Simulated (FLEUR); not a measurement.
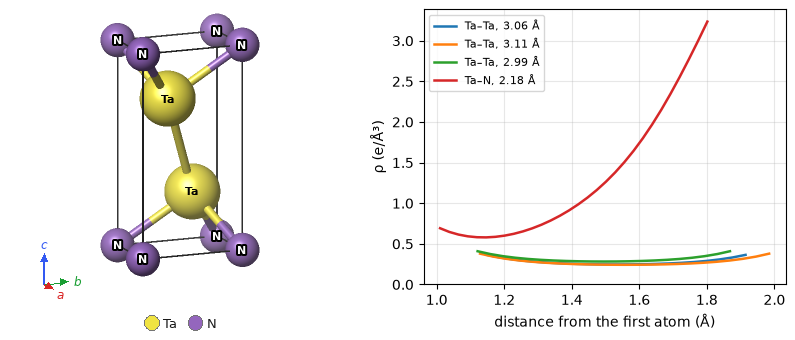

Ta2N. Electron density along straight lines between neighbouring atoms. The curves leave out the atomic cores. The structure is drawn too.

Space group P-3m1; a structure from a database of computed crystals, not necessarily the ambient phase.

The calculation used FLEUR MaX-R8.1 (later development tree), FLEUR Kohn-Sham DFT of a periodic cell, MJW, DFT+U, all-electron.

The calculation treats all electrons.

**Compare the contacts.**

Ta–Ta (3.06 Å): ρ is about 0.25 e/Å³ halfway.
Ta–Ta (3.11 Å): the density is about 0.24 e/Å³ at the midpoint.
Ta–Ta (2.99 Å): the density is about 0.28 e/Å³ at the midpoint.
Ta–N (2.18 Å): ρ is about 0.59 e/Å³ halfway.

The MJW+U single point behind this (3 atoms in its input) took 2.3 min (wall time) on one thread of Arm Neoverse V1. Command: `inpgen -f crystal.txt -profile fastHighL; fleur_MPI`. The host was shared, so the time is rough.
